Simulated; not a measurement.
# Atomic motion in the optical modes of MgO₂

MgO₂, trigonal, space group R3̄m (No. 166). Drawn are three of the zone-centre modes. The arrows give direction and relative size of each atom's displacement. Modes computed with PBEsol by linear response (a plane-wave cutoff of 420 eV and 12 × 12 × 12 k-points), at the computed lattice constants.

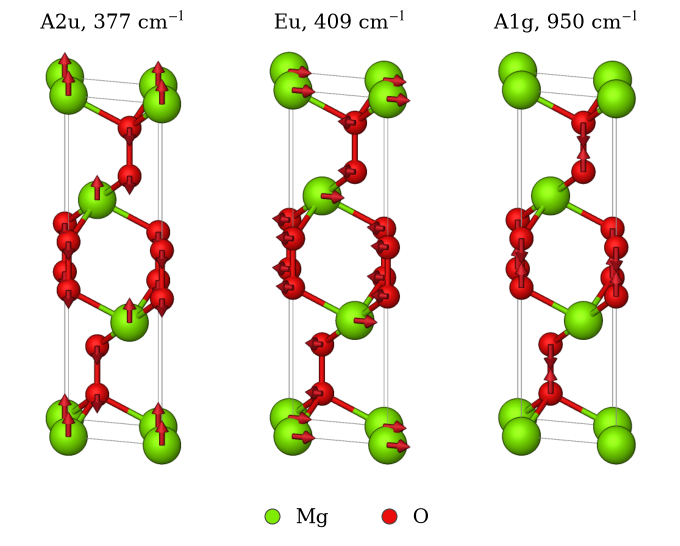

- The A2u mode at 377 cm⁻¹: Mg has 57 % of the kinetic energy. It absorbs infrared light.
- The Eu mode at 409 cm⁻¹ is twofold, so the motion can also point elsewhere; in it Mg has 57 % of the kinetic energy. It absorbs infrared light.
- The A1g mode at 950 cm⁻¹: only O atoms move. It absorbs no infrared light.
- The electric field that a polar vibration sets up near the zone centre splits off a longitudinal mode at a higher frequency, which isn't drawn here.

The run says nothing on whether this crystal structure is the stable one.

The run (DFPT phonons, PBEsol, MgO2, 3 atoms, k-mesh 12×12×12, cutoff 420 eV) took 2.3 min on 2 threads of Arm Neoverse V1, shared host.
